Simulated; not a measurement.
# PtSe₂: X-ray emission and the states behind it

Sudovikovite (PtSe₂), trigonal, space group P3̄m1 (No. 164), a = 3.724 Å and c = 5.062 Å. Calculated with the PBEsol functional (a plane-wave cutoff of 420 eV and 12 × 12 × 6 k-points); the density of states was taken on 12 × 12 × 8 k-points. Each emission line was made from the density of states around the emitting atom, broadened by 0.3 eV (Gaussian, full width), by the core hole's lifetime and by 0.05 eV more for each eV of depth, for the lifetime of the hole that is left in the band, without transition matrix elements; energies count from the Fermi level, not from the core level.

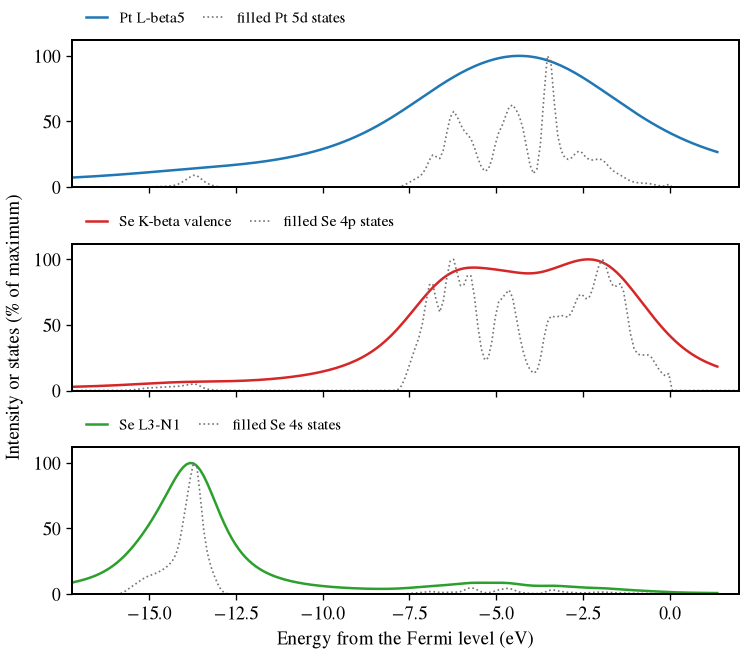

Maxima of at least 15 % of a line's height: Pt L-beta5 at −4.3 eV; Se K-beta valence at −5.7 eV (94 %) and −2.4 eV (100 %); Se L3-N1 at −13.8 eV. Each line shows only some of the states around its own atom: Pt L-beta5 the d states of Pt; Se K-beta valence the p states of Se; Se L3-N1 the s states of Se.

The run has no spin–orbit coupling, which matters for Pt.

Run time: 12 s on 4 threads of Intel Xeon at 2.50GHz (Skylake/Cascade Lake), shared host (SCF, fields at the nuclei and DOS, PBEsol, PtSe2, 3 atoms, k-mesh 12×12×6, cutoff 420 eV, dense mesh 12×12×8).
